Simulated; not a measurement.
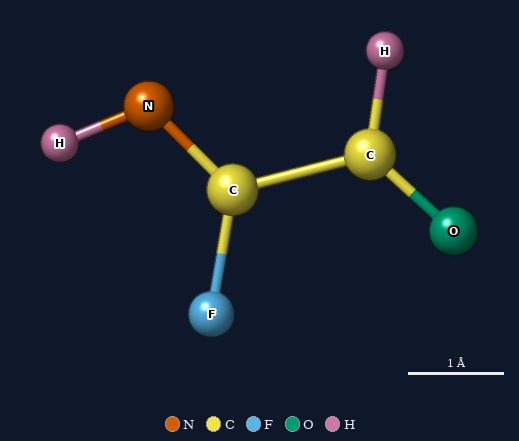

*The starting structure (ball-and-stick view, seen on its broad side).*

Bond lengths as drawn: C–C 1.50 Å, C–F 1.33 Å, C–H 1.10 Å, C–N 1.25 Å, C–O 1.19 Å and H–N 1.02 Å.

C2H2FNO: molecular dynamics (part 1 of 2)

The run: molecular dynamics of C2H2FNO. Method and program: RKS r2SCAN/6-31G*.

The geometry comes from this level: PBE0-D4/def2-TZVP.

### Input
```yaml
crystal:
  periodic: [false, false, false]
  atoms:
    - {symbol: N, position_ang: [-1.315363, -0.359736, 0.319704]}
    - {symbol: C, position_ang: [-0.133430, 0.037743, 0.374898]}
    - {symbol: F, position_ang: [0.467836, 0.501162, 1.466407]}
    - {symbol: C, position_ang: [0.740435, 0.021932, -0.844831]}
    - {symbol: O, position_ang: [1.876692, 0.391471, -0.842175]}
    - {symbol: H, position_ang: [-1.793483, -0.293918, 1.217562]}
    - {symbol: H, position_ang: [0.218512, -0.366654, -1.737266]}
basis:
  gaussian: {orbitals: "6-31G*"}
hamiltonian: {xc: {name: r2SCAN}}
md: {timestep: 1 fs, n_steps: 30, ensemble: nve, temperature: 1500, initial_velocities: maxwell_boltzmann, seed: 694}
```

Launch command:
```bash
dft run in.yaml --threads 2 --pin off --events-out ev --progress --plain --max-ram 4352MiB
```

### The program's output
```
Functional definition: r2SCAN
  name "r2SCAN"
  cite "Furness, Kaplan, Ning, Perdew & Sun, J. Phys. Chem. Lett. 11, 8208 (2020) doi:10.1021/acs.jpclett.0c02405"
  cite "Furness, Kaplan, Ning, Perdew & Sun, J. Phys. Chem. Lett. 11, 9248 (2020) doi:10.1021/acs.jpclett.0c03077"
  parent r2scan
  parameter k0 = 0.174
  parameter k1 = 0.065
  parameter a1 = 4.9479
  exchange = r2scan_x(k0 = k0, k1 = k1, a1 = a1)
  correlation = r2scan_c
853 factors; their error is unknown
mean field evaluation 1: about -8348.7848 eV, gradient 5.8e1 eV
mean field evaluation 2: about -8330.7862 eV, gradient 1.1e2 eV
mean field evaluation 4: about -8354.9972 eV, gradient 4.1e0 eV
mean field evaluation 8: about -8355.0274 eV, gradient 2.3e-2 eV
mean field evaluation 16: about -8354.9678 eV, gradient 1.5e-4 eV
mean field -8354.96783887 eV, -307.0394048780 hartree, gradient 1.8e-5 eV, S^2 0.000000; 0 other end points of the search recorded, 0 dependent functions left out
the calculation of the forces begins
reference -8354.96784326 eV, -307.0394050393 hartree; 19, 19 occupied and 60, 60 virtual orbitals, 853 factors
md step     0: t =     0.00 fs  T =  1500.0 K  F+E_penalty+E_count = -8354.96783887 eV  E_kin = 0.969450 eV  conserved = -8353.99838888 eV  (29 SCF iters)
these checks for a lower state are left out or cut short: starts, cluster_reference, orbital_swaps, neighbouring_geometries, increment
853 factors; their error is unknown
mean field -8354.70801727 eV, -307.0298566100 hartree, gradient 1.8e-5 eV, S^2 0.000000; 0 other end points of the search recorded, 0 dependent functions left out
the calculation of the forces begins
reference -8354.70802167 eV, -307.0298567718 hartree; 19, 19 occupied and 60, 60 virtual orbitals, 853 factors
md step     1: t =     1.00 fs  T =  1125.6 K  F+E_penalty+E_count = -8354.70801727 eV  E_kin = 0.727506 eV  conserved = -8353.98051083 eV  (32 SCF iters)
[... from here on the SCF iterations and repeated set-up lines of each step are left out, up to the last step ...]
md step     2: t =     2.00 fs  T =   746.9 K  F+E_penalty+E_count = -8354.42378293 eV  E_kin = 0.482700 eV  conserved = -8353.94108280 eV  (32 SCF iters)
md step     3: t =     3.00 fs  T =   880.5 K  F+E_penalty+E_count = -8354.55786811 eV  E_kin = 0.569072 eV  conserved = -8353.98879607 eV  (32 SCF iters)
md step     4: t =     4.00 fs  T =   885.2 K  F+E_penalty+E_count = -8354.55795290 eV  E_kin = 0.572106 eV  conserved = -8353.98584722 eV  (32 SCF iters)
md step     5: t =     5.00 fs  T =   598.3 K  F+E_penalty+E_count = -8354.35280489 eV  E_kin = 0.386705 eV  conserved = -8353.96610011 eV  (32 SCF iters)
md step     6: t =     6.00 fs  T =   382.3 K  F+E_penalty+E_count = -8354.20633517 eV  E_kin = 0.247081 eV  conserved = -8353.95925452 eV  (33 SCF iters)
md step     7: t =     7.00 fs  T =   421.1 K  F+E_penalty+E_count = -8354.23326890 eV  E_kin = 0.272142 eV  conserved = -8353.96112660 eV  (33 SCF iters)
md step     8: t =     8.00 fs  T =   673.6 K  F+E_penalty+E_count = -8354.40498368 eV  E_kin = 0.435334 eV  conserved = -8353.96964936 eV  (33 SCF iters)
md step     9: t =     9.00 fs  T =   917.6 K  F+E_penalty+E_count = -8354.57997891 eV  E_kin = 0.593060 eV  conserved = -8353.98691923 eV  (32 SCF iters)
md step    10: t =    10.00 fs  T =   816.2 K  F+E_penalty+E_count = -8354.51912202 eV  E_kin = 0.527480 eV  conserved = -8353.99164179 eV  (32 SCF iters)
md step    11: t =    11.00 fs  T =   488.9 K  F+E_penalty+E_count = -8354.26187848 eV  E_kin = 0.315953 eV  conserved = -8353.94592594 eV  (33 SCF iters)
md step    12: t =    12.00 fs  T =   647.8 K  F+E_penalty+E_count = -8354.38702255 eV  E_kin = 0.418704 eV  conserved = -8353.96831866 eV  (33 SCF iters)
md step    13: t =    13.00 fs  T =  1009.9 K  F+E_penalty+E_count = -8354.64655368 eV  E_kin = 0.652705 eV  conserved = -8353.99384854 eV  (33 SCF iters)
md step    14: t =    14.00 fs  T =   998.6 K  F+E_penalty+E_count = -8354.62317990 eV  E_kin = 0.645412 eV  conserved = -8353.97776820 eV  (33 SCF iters)
md step    15: t =    15.00 fs  T =   790.1 K  F+E_penalty+E_count = -8354.47609844 eV  E_kin = 0.510616 eV  conserved = -8353.96548197 eV  (33 SCF iters)
md step    16: t =    16.00 fs  T =   661.5 K  F+E_penalty+E_count = -8354.38935999 eV  E_kin = 0.427531 eV  conserved = -8353.96182872 eV  (33 SCF iters)
md step    17: t =    17.00 fs  T =   714.6 K  F+E_penalty+E_count = -8354.42521450 eV  E_kin = 0.461814 eV  conserved = -8353.96340008 eV  (50 SCF iters)
md step    18: t =    18.00 fs  T =   905.5 K  F+E_penalty+E_count = -8354.55649068 eV  E_kin = 0.585203 eV  conserved = -8353.97128810 eV  (33 SCF iters)
md step    19: t =    19.00 fs  T =  1033.2 K  F+E_penalty+E_count = -8354.65536045 eV  E_kin = 0.667726 eV  conserved = -8353.98763460 eV  (32 SCF iters)
md step    20: t =    20.00 fs  T =   795.2 K  F+E_penalty+E_count = -8354.50403934 eV  E_kin = 0.513938 eV  conserved = -8353.99010085 eV  (32 SCF iters)
md step    21: t =    21.00 fs  T =   350.5 K  F+E_penalty+E_count = -8354.17196230 eV  E_kin = 0.226547 eV  conserved = -8353.94541515 eV  (33 SCF iters)
md step    22: t =    22.00 fs  T =   404.8 K  F+E_penalty+E_count = -8354.22810532 eV  E_kin = 0.261616 eV  conserved = -8353.96648920 eV  (33 SCF iters)
md step    23: t =    23.00 fs  T =   694.5 K  F+E_penalty+E_count = -8354.43997225 eV  E_kin = 0.448886 eV  conserved = -8353.99108619 eV  (33 SCF iters)
md step    24: t =    24.00 fs  T =   665.1 K  F+E_penalty+E_count = -8354.40608610 eV  E_kin = 0.429823 eV  conserved = -8353.97626283 eV  (32 SCF iters)
md step    25: t =    25.00 fs  T =   473.1 K  F+E_penalty+E_count = -8354.27013642 eV  E_kin = 0.305796 eV  conserved = -8353.96434060 eV  (33 SCF iters)
md step    26: t =    26.00 fs  T =   385.2 K  F+E_penalty+E_count = -8354.20967396 eV  E_kin = 0.248942 eV  conserved = -8353.96073168 eV  (33 SCF iters)
md step    27: t =    27.00 fs  T =   501.1 K  F+E_penalty+E_count = -8354.28618459 eV  E_kin = 0.323871 eV  conserved = -8353.96231326 eV  (33 SCF iters)
md step    28: t =    28.00 fs  T =   776.6 K  F+E_penalty+E_count = -8354.47229636 eV  E_kin = 0.501947 eV  conserved = -8353.97034934 eV  (33 SCF iters)
md step    29: t =    29.00 fs  T =  1006.3 K  F+E_penalty+E_count = -8354.63767956 eV  E_kin = 0.650372 eV  conserved = -8353.98730737 eV  (33 SCF iters)
these checks for a lower state are left out or cut short: starts, cluster_reference, orbital_swaps, neighbouring_geometries, increment
853 factors; their error is unknown
mean field -8354.55846654 eV, -307.0243607222 hartree, gradient 2.1e-5 eV, S^2 0.000000; 0 other end points of the search recorded, 0 dependent functions left out
the calculation of the forces begins
reference -8354.55847102 eV, -307.0243608869 hartree; 19, 19 occupied and 60, 60 virtual orbitals, 853 factors
853 factors; their error is unknown
mean field evaluation 256: about -8354.5585 eV, gradient 2.0e-4 eV
mean field -8354.55846654 eV, -307.0243607222 hartree, gradient 1.9e-5 eV, S^2 0.000000; 1 other end points of the search recorded, 0 dependent functions left out
the calculation of the forces begins
reference -8354.55847102 eV, -307.0243608869 hartree; 19, 19 occupied and 60, 60 virtual orbitals, 853 factors
md step    30: t =    30.00 fs  T =   880.7 K  F+E_penalty+E_count = -8354.55846654 eV  E_kin = 0.569190 eV  conserved = -8353.98927668 eV  (51 SCF iters)
```

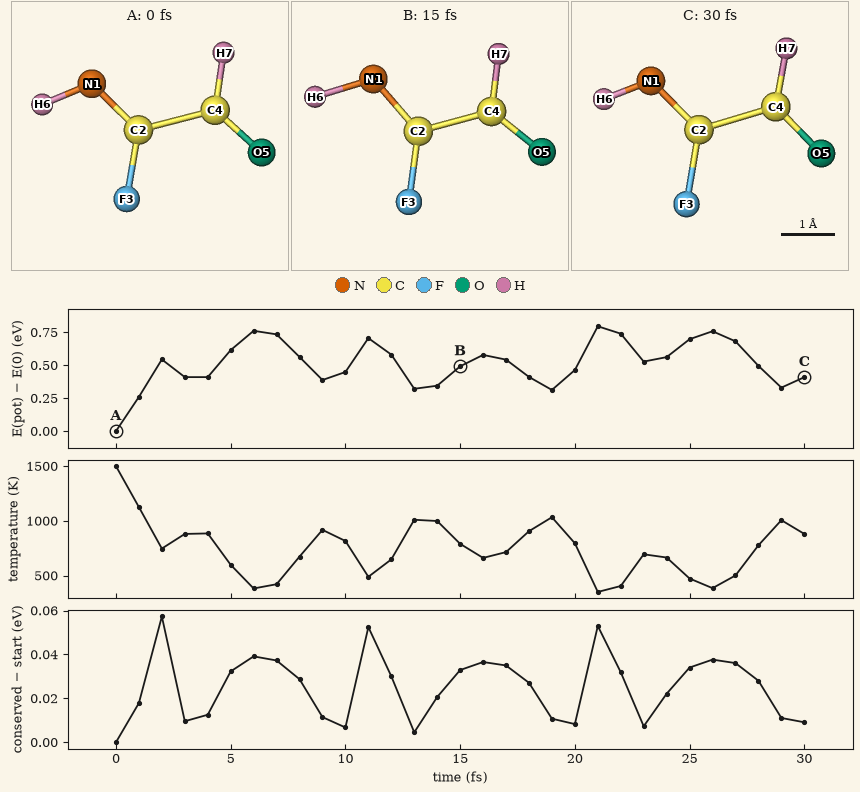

*Frames of the molecular dynamics (ball-and-stick, seen on its broad side) above the curves, on which the letters mark them.*

The trajectory kept here has 31 frames over 30 fs. The temperature starts at 1500 K, ranges from 351 to 1500 K and averages 690 K over the second half. The potential energy ends 0.409 eV above its first value. The conserved quantity stays within 0.057 eV. After an unweighted best fit of the last frame on the first, the root-mean-square displacement is 0.08 Å, and F3 has moved furthest (0.15 Å).

```
Total energy: -8354.55847102 eV, -307.0243608869 hartree
Atom 0 at    -1.359789    -0.394861     0.288629 Å, force     4.340776     0.785539    -2.230482 eV/Å
Atom 1 at    -0.129968     0.027543     0.362130 Å, force    -2.043307    -0.077646     0.607167 eV/Å
Atom 2 at     0.516008     0.549636     1.532484 Å, force    -1.241540    -1.255742    -2.462503 eV/Å
Atom 3 at     0.701459     0.030189    -0.911403 Å, force     2.134595     1.029988     1.326642 eV/Å
Atom 4 at     1.888125     0.369115    -0.821136 Å, force    -1.911542    -0.693588    -0.749711 eV/Å
Atom 5 at    -1.803920    -0.441638     1.141776 Å, force    -1.476884     0.120587     2.848263 eV/Å
Atom 6 at     0.180083    -0.266473    -1.863613 Å, force     0.197902     0.090863     0.660623 eV/Å
Dipole moment:    -0.406105    -0.129609     0.032830 e Å
```

### Trajectory as extended XYZ (Å, eV, eV/Å), 31 frames, from step=0 to step=30
```
7
Properties=species:S:1:pos:R:3:forces:R:3 step=0 time_fs=0.0 energy=-8354.96784 temperature=1500.0
N    -1.3154   -0.3597    0.3197   -0.9143  -0.3765  -0.3330
C    -0.1334    0.0377    0.3749    0.4752   0.0771  -0.3106
F     0.4678    0.5012    1.4664    0.4175   0.2657   0.5269
C     0.7404    0.0219   -0.8448   -1.0401  -0.3387  -0.0009
O     1.8767    0.3915   -0.8422    1.2349   0.4177   0.0672
H    -1.7935   -0.2939    1.2176   -0.0562   0.0280   0.1942
H     0.2185   -0.3667   -1.7373   -0.1170  -0.0733  -0.1437
7
Properties=species:S:1:pos:R:3:forces:R:3 step=1 time_fs=1.0 energy=-8354.70802 temperature=1125.6
N    -1.3052   -0.3579    0.3226    0.2859  -0.9889  -4.3197
C    -0.1412    0.0354    0.3862    1.7055   0.3249  -0.9510
F     0.4677    0.4996    1.4573    0.5922   0.5045   1.1804
C     0.7424    0.0279   -0.8376   -1.7595  -0.6049   0.2368
O     1.8735    0.3887   -0.8432    1.8110   0.6226   0.0555
H    -1.7931   -0.2958    1.1180   -2.5197   0.2664   4.2262
H     0.1982   -0.3602   -1.7097   -0.1155  -0.1247  -0.4282
7
Properties=species:S:1:pos:R:3:forces:R:3 step=2 time_fs=2.0 energy=-8354.42378 temperature=746.9
N    -1.2947   -0.3568    0.3225    0.5522  -1.5159  -6.2239
C    -0.1476    0.0332    0.3967    2.8994   0.5939  -1.4173
F     0.4679    0.4984    1.4488    0.7940   0.7529   1.8179
C     0.7430    0.0333   -0.8302   -2.2757  -0.8425   0.3227
O     1.8714    0.3863   -0.8443    2.1682   0.7521   0.0389
H    -1.8169   -0.2952    1.0590   -4.0786   0.3876   6.0582
H     0.1767   -0.3549   -1.6862   -0.0594  -0.1281  -0.5965
7
Properties=species:S:1:pos:R:3:forces:R:3 step=3 time_fs=3.0 energy=-8354.55787 temperature=880.5
N    -1.2840   -0.3567    0.3181   -2.8031  -1.7076  -3.3962
C    -0.1516    0.0316    0.4060    3.9729   0.8805  -1.6720
F     0.4684    0.4975    1.4412    1.0195   0.9991   2.4183
C     0.7417    0.0381   -0.8225   -2.5039  -1.0264   0.2147
O     1.8706    0.3844   -0.8453    2.2224   0.7832   0.0298
H    -1.8796   -0.2909    1.0579   -1.9722   0.1473   3.0261
H     0.1547   -0.3509   -1.6684    0.0645  -0.0760  -0.6207
7
Properties=species:S:1:pos:R:3:forces:R:3 step=4 time_fs=4.0 energy=-8354.55795 temperature=885.2
N    -1.2751   -0.3578    0.3114   -6.5012  -1.7575  -0.3768
C    -0.1525    0.0306    0.4141    4.5558   1.0531  -1.7881
F     0.4695    0.4972    1.4349    1.2411   1.2230   2.9520
C     0.7384    0.0421   -0.8147   -2.3948  -1.1313  -0.0718
O     1.8712    0.3829   -0.8463    1.9459   0.7127   0.0413
H    -1.9613   -0.2851    1.0858    0.9169  -0.1163  -0.2332
H     0.1333   -0.3476   -1.6566    0.2362   0.0163  -0.5235
7
Properties=species:S:1:pos:R:3:forces:R:3 step=5 time_fs=5.0 energy=-8354.35281 temperature=598.3
N    -1.2707   -0.3600    0.3045   -8.1443  -1.6681   1.0078
C    -0.1497    0.0305    0.4207    4.2884   0.9608  -1.8892
F     0.4713    0.4974    1.4300    1.4367   1.4123   3.4019
C     0.7332    0.0452   -0.8069   -1.9569  -1.1426  -0.4682
O     1.8729    0.3819   -0.8472    1.3886   0.5599   0.0772
H    -2.0342   -0.2805    1.1114    2.5758  -0.2408  -1.7695
H     0.1141   -0.3441   -1.6498    0.4117   0.1186  -0.3602
7
Properties=species:S:1:pos:R:3:forces:R:3 step=6 time_fs=6.0 energy=-8354.20634 temperature=382.3
N    -1.2719   -0.3635    0.2982   -7.9272  -1.3422   1.4913
C    -0.1435    0.0312    0.4257    3.1428   0.5702  -2.0563
F     0.4737    0.4984    1.4269    1.5880   1.5570   3.7546
C     0.7264    0.0473   -0.7995   -1.2579  -1.0618  -0.8847
O     1.8755    0.3812   -0.8481    0.6601   0.3593   0.1303
H    -2.0824   -0.2781    1.1202    3.2503  -0.2829  -2.2434
H     0.0989   -0.3395   -1.6464    0.5441   0.2002  -0.1917
7
Properties=species:S:1:pos:R:3:forces:R:3 step=7 time_fs=7.0 energy=-8354.23327 temperature=421.1
N    -1.2786   -0.3678    0.2929   -6.5020  -0.8157   1.6021
C    -0.1347    0.0323    0.4291    1.4074  -0.0196  -2.2659
F     0.4770    0.5001    1.4256    1.6693   1.6403   3.9777
C     0.7186    0.0486   -0.7928   -0.3972  -0.9047  -1.2514
O     1.8785    0.3807   -0.8490   -0.1139   0.1474   0.1899
H    -2.0995   -0.2785    1.1074    3.3356  -0.2879  -2.1866
H     0.0890   -0.3330   -1.6449    0.6009   0.2403  -0.0657
7
Properties=species:S:1:pos:R:3:forces:R:3 step=8 time_fs=8.0 energy=-8354.40498 temperature=673.6
N    -1.2898   -0.3728    0.2888   -4.2629  -0.2266   1.3334
C    -0.1248    0.0334    0.4307   -0.5028  -0.6474  -2.4135
F     0.4811    0.5027    1.4264    1.6500   1.6381   4.0201
C     0.7105    0.0491   -0.7871    0.5241  -0.6945  -1.5336
O     1.8814    0.3804   -0.8497   -0.8273  -0.0469   0.2489
H    -2.0847   -0.2816    1.0737    2.8491  -0.2528  -1.6435
H     0.0847   -0.3241   -1.6440    0.5696   0.2301  -0.0118
```

Timing: the run behind this (7 atoms in its input) needed 65 s of wall time on 2 threads of Arm Neoverse V1. The host was shared with other jobs. The program was a development build.
